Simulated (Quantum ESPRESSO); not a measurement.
# Zr₂Ga: crystal structure

Zr₂Ga in the tetragonal space group I4/mcm; a = 6.628 Å and c = 5.372 Å. This is the relaxed structure, by vdW-DF in Quantum ESPRESSO.

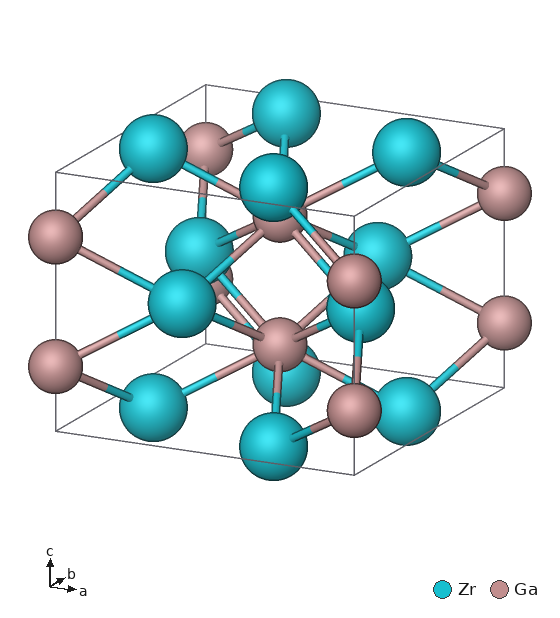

The frame is the conventional cell.

Each Zr has one Zr neighbour, 2.87 Å away. Each Ga has eight Zr neighbours, 2.85 Å away, at the corners of a square antiprism.

The conventional cell holds 4 formula units in 236.0 Å³, which makes a density of 7.10 g/cm³.

Measured cost: 6.5 min on 4 MPI ranks of Arm Neoverse V1, shared host (Quantum ESPRESSO's pw.x, cell relaxation, vdW-DF-cx, Zr2Ga, 6 atoms, k-mesh 6×6×6, cutoff 612.3 eV).

[This study's Quantum ESPRESSO runs used version 7.5.]
